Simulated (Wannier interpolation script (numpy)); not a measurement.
# How CaHg turns charge current into spin current

CaHg (space group Pm3̄m, No. 221); a = 3.755 Å. Bands with spin–orbit coupling from PBE in Quantum ESPRESSO were turned into Wannier functions on 4 × 4 × 4 k-points and interpolated to 68 × 68 × 68 for the sum, with Fermi occupations at 300 K. The component σ^z_xy gives the flow along x of spin along z when the field points along y; the unit is (ħ/e) S/cm, and numbers given in ħ/2e are twice as large. In this cubic crystal one number holds for every such set of perpendicular axes, up to the sign.

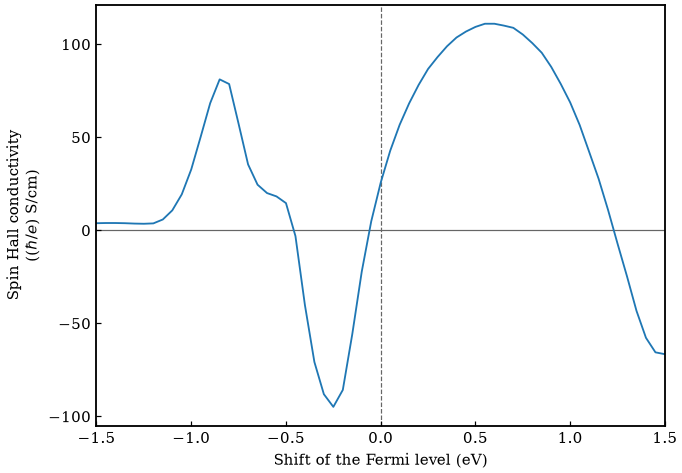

At the Fermi level the spin Hall conductivity is 26 (ħ/e) S/cm. A shift by up to 0.1 eV either way takes it anywhere between −22 and 57 (ħ/e) S/cm. The curve crosses zero at about −0.45, −0.05 and +1.25 eV. The curve lies farthest from zero at +0.55 eV, with 111 (ħ/e) S/cm. The unnamed code, with its own potentials, gives 29 (ħ/e) S/cm for the same cell, so the digits say more than the method can. Small kinks in the curve can come from the finite mesh. Shifting the Fermi level leaves the bands as they are, which real doping does only roughly. This is the intrinsic part alone; skew scattering and side jump are left out. The structure is taken as given: this run doesn't tell whether it is the form that the compound takes at room conditions.

Unless a measurement is named, the values are calculated.

Wall times in the study that this comes from, which may hold more runs than are used here (PBE, spin-orbit, CaHg, 2 atoms, cutoff 789.1 eV), on shared hosts:

| program | run | k-mesh | hardware | wall time |
| --- | --- | --- | --- | --- |
| Quantum ESPRESSO's pw.x | SCF | 6×6×6 | 2 MPI ranks of Arm Neoverse V2 | 41 s |
| Quantum ESPRESSO's pw.x | states at fixed density | 4×4×4 | 2 MPI ranks of Arm Neoverse V2 | 3.4 min |
| Wannier interpolation script | sums over meshes up to 68×68×68 | 4×4×4 | 2 threads of Arm Neoverse V2 | 30 s |

Each time is that of one step. Some steps read the files of earlier runs, which need not all be listed here.
